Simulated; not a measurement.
# LiB2C2: a listed cell, distorted in several ways, part 2 of 2

Aim: see how energy, forces, stress and gap of LiB2C2 answer to moves of single atoms, random distortions, further strains and shifts, other functionals. Nothing is relaxed unless a step says so.

DFT PBE, scalar-relativistic, plane waves, PAW.

## Step 6: Random moves and strain, cell strained

What differs from the listed cell: strain xx, yy, zz, yz, xz, xy = +0.8, +0.8, +0.6, -0.2, -0.5, -0.2 %; atoms moved by 0.06 Å root mean square, at most 0.10 Å.

input.yaml

```yaml
crystal:
  lattice:
    - [2.7359813932, -0.0044248702, -0.0135732214]
    - [-1.3718227465, 2.3721355256, 0.0032131653]
    - [-0.035590265, -0.0108194406, 7.1605477764]
  atoms:
    - { symbol: Li, position: [-0.0008451399, 0.0053382654, 0.5014217371] }
    - { symbol: B, position: [0.3180301189, 0.6696484422, 0.7506671662] }
    - { symbol: B, position: [0.6849728694, 0.3358344456, 0.2373576491] }
    - { symbol: C, position: [0.3362488989, 0.6736765994, 0.2632554896] }
    - { symbol: C, position: [0.6615911259, 0.3154979938, 0.7472965532] }
basis:
  ecutwfc: 420
kpoints:
  mp_grid: { grid: [14, 14, 6] }
hamiltonian:
  xc: pbe
scf:
  occupations: { method: gaussian, width: 0.1 }
output:
  forces: true
  stress: true
  eigenvalues: true
```

Command:

```sh
dft run input.yaml --threads 1 --pin off --max-ram 1331MiB --backend cpu --events-out ev --progress --plain --runs-dir out
```

Log (excerpt; [...] marks lines left out):

```text
Warning: RAYON_NUM_THREADS=1 ignored (pool sized by the plan → 1); use --threads N
[...]
Pseudopotentials: kind: paw
Pseudopotential: Li, paw, valence charge 3, recommended cutoff 420 eV (normal), Li.paw
Pseudopotential: B, paw, valence charge 3, recommended cutoff 420 eV (normal), B.paw
Pseudopotential: C, paw, valence charge 4, recommended cutoff 420 eV (normal), C.paw
Functional definition: PBE
[...]
Crystal: 5 atoms, lattice volume = 46.428 Å³
Basis set: ecut = 420 eV, 889 PW (Γ), exchange–correlation on 40×40×96 points (8 copies of the dense FFT grid, shifted against one another)
Bands: 14, of which v1, the nominal top of the filled ones, is band 9 counted from 1 (8 counted from 0)
Symmetry: 1 space group operations
Space group: P1 (ITA 1), of the structure as read, at distance tolerance 3.6e-5 Å
k-points: 592 of 1176 (time reversal used)
[...]
SCF converged after 6 iterations
Free energy (F): -1018.265208 eV
[...]
E sigma→0 (E₀):  -1018.262527 eV
Entropy (-TS):   -0.005363 eV (-1.073 meV/atom)
Fermi energy:    4.650031 eV
[...]
--- Forces (eV/Å), atoms counted from 1 ---
  atom   1  Li     0.01014436    -0.03252466    -0.17693200
  atom   2  B      0.42344441    -0.51443504     0.31032990
  atom   3  B     -0.37290099    -0.07791822     1.55945699
  atom   4  C      0.33710029     0.06759563    -1.36178232
  atom   5  C     -0.39780397     0.55727452    -0.33126914
[...]
--- Stress (GPa, compression-positive) ---
       -8.013104       4.044664       0.658120
        4.044651      -4.009641       0.297849
        0.658119       0.297848      -2.213110
  P = ⅓ Tr σ = -4.7453 GPa (-47.453 kbar)
--- Band table (eV; the first three rows and the last of 592) ---
  k-point 0: bands = ["-40.2279", "-9.0993", "-8.8211", "-0.4930", "1.4442", "4.4463", "4.8668", "5.7449", "5.8416", "9.3720", "13.4603", "13.9306", "14.9105", "15.0182"]
[...]
```

Wall time 57 s (1 thread of an x86-64 CPU, shared host); peak memory 0.71 GiB.

## Step 7: A further run, with the input changed

input.yaml, as its differences from that of step 6:

```diff
@@ -19,5 +19,7 @@
   occupations: { method: gaussian, width: 0.1 }
+  max_iter: 60
 output:
   forces: true
+  eigenvalues: true
   stress: true
-  eigenvalues: true
+total_charge: -4
```

Command:

```sh
dft run input.yaml --threads 1 --pin off --max-ram 1331MiB --backend cpu --events-out ev --progress --plain --runs-dir out
```

Log (excerpt; [...] marks lines left out):

```text
Warning: RAYON_NUM_THREADS=1 ignored (pool sized by the plan → 1); use --threads N
[...]
[... 5 set-up lines as earlier in the session ...]
[...]
Crystal: 5 atoms, lattice volume = 46.428 Å³
Basis set: ecut = 420 eV, 889 PW (Γ), exchange–correlation on 40×40×96 points (8 copies of the dense FFT grid, shifted against one another)
Bands: 16, of which v1, the nominal top of the filled ones, is band 11 counted from 1 (10 counted from 0)
[... 2 set-up lines as earlier in the session ...]
k-points: 592 of 1176 (time reversal used)
[...]
SCF converged after 9 iterations
Free energy (F): -986.963524 eV
[...]
E sigma→0 (E₀):  -986.961709 eV
Entropy (-TS):   -0.003631 eV (-0.726 meV/atom)
Fermi energy:    10.040209 eV
[...]
--- Forces (eV/Å), atoms counted from 1 ---
  atom   1  Li    -0.00604372     0.02383781    -0.07900508
  atom   2  B      1.46388488    -1.41793387    -0.23805944
  atom   3  B     -1.37504660     0.18301362    -0.42424341
  atom   4  C      1.39019066    -0.16614068     1.31454641
  atom   5  C     -1.47297787     1.37722011    -0.57352827
[...]
--- Stress (GPa, compression-positive) ---
      -76.009883       3.450906       0.918049
        3.450895     -72.789136      -0.423781
        0.918049      -0.423781     -50.114306
  P = ⅓ Tr σ = -66.3044 GPa (-663.044 kbar)
--- Band table (eV; the first three rows and the last of 592) ---
  k-point 0: bands = ["-41.2635", "-9.5979", "-9.2173", "-1.4477", "0.9496", "4.3448", "4.9062", "5.7294", "5.8449", "7.4949", "12.8604", "13.5094", "13.9827", "14.4442", "14.9918", "15.4653"]
[...]
```

Wall time 97 s (1 thread of an x86-64 CPU, shared host); peak memory 0.73 GiB.

## Step 8: Can this result be trusted?

This run ends as converged. It gives a pressure of -66 GPa, far from the sound run.

In the input, total_charge is -4. With this charge the calculation describes a differently charged system.

The way back: delete total_charge (the default then holds).

| run | ending | energy change | pressure (GPa) | gap (eV) | force (eV/Å) | cycles | time |
| --- | --- | --- | --- | --- | --- | --- | --- |
| step 6 | converged | - | -4.7 | 0.00 | 1.61 | 6 | 57 s |
| altered | converged | not comparable | -66.3 | 0.00 | 2.10 | 9 | 97 s |

A change of charge puts the total energy on another scale; the pressure goes from -4.7 to -66.3 GPa and the largest force goes from 1.61 to 2.10 eV/Å. A charged periodic cell is neutralised by a uniform background, so its energy and pressure also depend on the cell's size. Cost: 9 SCF cycles against 6, 97 s against 57 s.

## Step 9: Forces of step 6

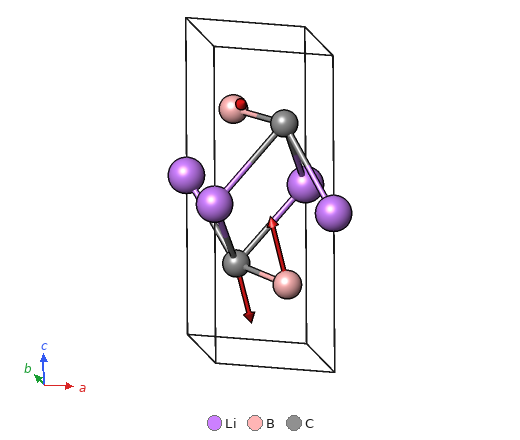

The distorted cell with the forces as red arrows; the longest stands for 1.61 eV/Å.

## Step 10: One atom moved

What differs from the listed cell: atom 4 (C) moved by 0.04 Å.

input.yaml

```yaml
crystal:
  lattice:
    - [2.7146442891, 0.0, 0.0]
    - [-1.3573221445, 2.3509509166, 0.0]
    - [0.0, 0.0, 7.118053]
  atoms:
    - { symbol: Li, position: [0.0, 0.0, 0.5] }
    - { symbol: B, position: [0.33333333, 0.66666667, 0.749813] }
    - { symbol: B, position: [0.66666667, 0.33333333, 0.250187] }
    - { symbol: C, position: [0.3429039254, 0.6858078608, 0.258219] }
    - { symbol: C, position: [0.66666667, 0.33333333, 0.741781] }
basis:
  ecutwfc: 420
kpoints:
  mp_grid: { grid: [15, 15, 6] }
hamiltonian:
  xc: pbe
scf:
  occupations: { method: gaussian, width: 0.1 }
output:
  forces: true
  stress: true
  eigenvalues: true
  write_density: true
  write_potential: true
  elf: true
  volumetric_format: npy
```

Command:

```sh
dft run input.yaml --threads 1 --pin off --max-ram 1331MiB --backend cpu --events-out ev --progress --plain --runs-dir out
```

Log (excerpt; [...] marks lines left out):

```text
Warning: RAYON_NUM_THREADS=1 ignored (pool sized by the plan → 1); use --threads N
[...]
[... 5 set-up lines as earlier in the session ...]
[...]
Crystal: 5 atoms, lattice volume = 45.427 Å³
Basis set: ecut = 420 eV, 881 PW (Γ), exchange–correlation on 40×40×96 points (8 copies of the dense FFT grid, shifted against one another)
Bands: 14, of which v1, the nominal top of the filled ones, is band 9 counted from 1 (8 counted from 0)
Symmetry: 2 space group operations
Space group: Cm (ITA 8), of the structure as read, at distance tolerance 3.6e-5 Å
k-points: 368 of 1350 (time reversal used)
[...]
SCF converged after 6 iterations
Free energy (F): -1018.412750 eV
[...]
E sigma→0 (E₀):  -1018.409014 eV
Entropy (-TS):   -0.007471 eV (-1.494 meV/atom)
Fermi energy:    4.778932 eV
[...]
--- Forces (eV/Å), atoms counted from 1 ---
  atom   1  Li     0.00000000     0.03297841    -0.00216835
  atom   2  B     -0.00000000    -0.01472621    -0.01317341
  atom   3  B      0.00000000     0.61039984     0.02235532
  atom   4  C     -0.00000000    -0.64650724     0.00140881
  atom   5  C      0.00000000     0.01790764    -0.00826865
[...]
--- Stress (GPa, compression-positive) ---
       -2.681836       0.000000       0.000000
        0.000000       2.119508       0.106422
        0.000000       0.106423       0.047686
  P = ⅓ Tr σ = -0.1715 GPa (-1.715 kbar)
--- Band table (eV; the first three rows and the last of 368) ---
  k-point 0: bands = ["-40.0632", "-9.0851", "-8.8132", "-0.4247", "1.4956", "4.9541", "5.3307", "5.3360", "5.7884", "9.8223", "14.2123", "14.7116", "14.8572", "15.3834"]
[...]
```

Wall time 56 s (1 thread of an x86-64 CPU, shared host); peak memory 0.55 GiB.

## Step 11: Changed: mp_grid.grid [19, 19, 8], xc revpbe, ecutwfc left out

input.yaml, as its differences from that of step 10:

```diff
@@ -11,8 +11,6 @@
     - { symbol: C, position: [0.66666667, 0.33333333, 0.741781] }
-basis:
-  ecutwfc: 420
 kpoints:
-  mp_grid: { grid: [15, 15, 6] }
+  mp_grid: { grid: [19, 19, 8] }
 hamiltonian:
-  xc: pbe
+  xc: revpbe
 scf:
@@ -21,7 +19,3 @@
   forces: true
+  eigenvalues: true
   stress: true
-  eigenvalues: true
-  write_density: true
-  write_potential: true
-  elf: true
-  volumetric_format: npy
```

Command:

```sh
dft run input.yaml --threads 1 --pin off --max-ram 1331MiB --backend cpu --events-out ev --progress --plain --runs-dir out
```

Log (excerpt; [...] marks lines left out):

```text
Warning: RAYON_NUM_THREADS=1 ignored (pool sized by the plan → 1); use --threads N
[...]
[... 4 set-up lines as earlier in the session ...]
Functional definition: revPBE
[...]
Crystal: 5 atoms, lattice volume = 45.427 Å³
Basis set: ecut = 420 eV, 881 PW (Γ), exchange–correlation on 40×40×96 points (8 copies of the dense FFT grid, shifted against one another)
Bands: 14, of which v1, the nominal top of the filled ones, is band 9 counted from 1 (8 counted from 0)
[... 2 set-up lines as earlier in the session ...]
k-points: 770 of 2888 (time reversal used)
[...]
SCF converged after 6 iterations
Free energy (F): -1022.442653 eV
[...]
E sigma→0 (E₀):  -1022.439909 eV
Entropy (-TS):   -0.005488 eV (-1.098 meV/atom)
Fermi energy:    4.895885 eV
[...]
--- Forces (eV/Å), atoms counted from 1 ---
  atom   1  Li     0.00000000     0.03415444     0.00798350
  atom   2  B     -0.00000000    -0.00902767     0.00067475
  atom   3  B      0.00000000     0.57495936    -0.01040510
  atom   4  C     -0.00000000    -0.61157565    -0.02974794
  atom   5  C      0.00000000     0.01151115     0.03124683
[...]
--- Stress (GPa, compression-positive) ---
        0.257498       0.000000       0.000000
        0.000000       5.280839       0.113870
        0.000000       0.113871       1.916150
  P = ⅓ Tr σ = 2.4848 GPa (24.848 kbar)
--- Band table (eV; the first three rows and the last of 770) ---
  k-point 0: bands = ["-40.1120", "-9.0434", "-8.7741", "-0.3139", "1.5912", "5.0342", "5.4613", "5.4670", "5.8678", "10.0254", "14.3160", "14.8506", "14.9913", "15.4975"]
[...]
```

Run time: 76 s. Hardware: 1 thread of an x86-64 CPU, shared host; peak memory 0.82 GiB.

| run | ending | energy change | pressure (GPa) | gap (eV) | force (eV/Å) | cycles | time |
| --- | --- | --- | --- | --- | --- | --- | --- |
| step 10 | converged | - | -0.2 | 0.00 | 0.65 | 6 | 56 s |
| variant | converged | not comparable | 2.5 | 0.00 | 0.61 | 6 | 76 s |

After a change of functional the difference of the totals has no physical meaning; the pressure goes from -0.2 to 2.5 GPa and the largest force goes from 0.65 to 0.61 eV/Å. The k-point mesh changed too.

## Step 12: Forces of step 10

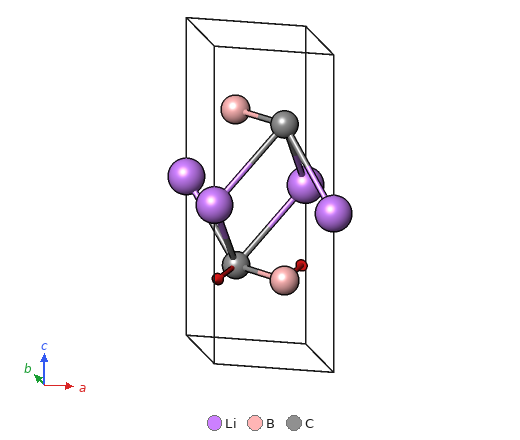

The distorted cell with the forces as red arrows; the longest stands for 0.65 eV/Å.

## Step 13: Summary of results

The summary covers parts 1 to 2.

```
step                                    case  energy (meV/atom)  pressure (GPa)  largest force (eV/Å)  gap on the mesh (eV)
   2    a distortion that keeps the symmetry               +0.0            -9.0                  2.86                  0.00
   4     functional and cell changed: PBEsol                n/a           -17.1                  0.25                  0.00
   5     functional and cell changed: r2SCAN                n/a            19.5                  0.34                  0.00
   6  random moves and strain, cell strained            -101.8*            -4.7                  1.61                  0.00
  10                          one atom moved             -131.1            -0.2                  0.65                  0.00
```

Energies are counted from step 2, with the smearing taken to zero; a star marks another k mesh, which can shift energies by itself, so starred rows don't rank against the others. Other atoms or functionals have another zero of energy (n/a). A gap of 0.00 means none on the mesh at this level.

**Reading.** Among the distorted cells of the listed formula and level the largest force, 2.86 eV/Å, comes in step 2, shared by 2 atoms. The distorted cells of the listed formula and level show no gap on the mesh.
